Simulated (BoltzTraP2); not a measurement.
# ZnSe: the thermopower peaks and the band gap

Stilleite (ZnSe) (space group F4̄3m, No. 216), with a = 5.668 Å. Bands from the unnamed code with r²SCAN, interpolated and summed by BoltzTraP2 with a constant relaxation time.

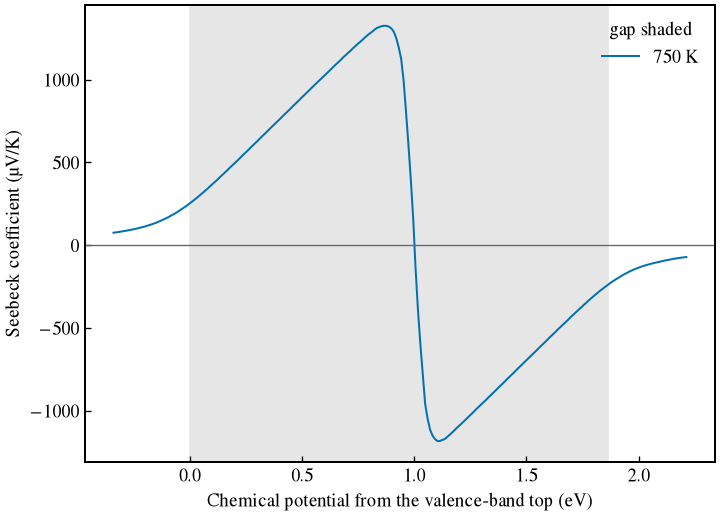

At 750 K S reaches 1325 µV/K on the hole side of the gap and −1184 µV/K on the electron side. It passes through zero at 1.00 eV, where the parts of holes and electrons cancel, close to the middle of the gap. The rule of Goldsmid and Sharp, E_g ≈ 2e|S|T at the largest |S|, gives 1.99 eV; the gap of these bands is 1.86 eV. r²SCAN tends to make gaps too small, and the peaks with them. The bands have no spin–orbit coupling, which in a crystal with Se shifts and splits the band edges somewhat.

Unless a measurement is named, the values are calculated.

Wall times in the study that this comes from, which may hold more runs than are used here (r2SCAN, ZnSe, 2 atoms), all on 4 threads of Arm Neoverse V2, shared host:

| program | run | k-mesh | cutoff | dense mesh | wall time |
| --- | --- | --- | --- | --- | --- |
| unnamed code | SCF | 8×8×8 | 500 eV | – | 1.9 s |
| unnamed code | SCF, dense-mesh levels and bands, from a saved state | 8×8×8 | 500 eV | 14×14×14 | 3.9 s |
| BoltzTraP2 | BoltzTraP2 interpolation and integration | – | – | 14×14×14 | 3.7 s |
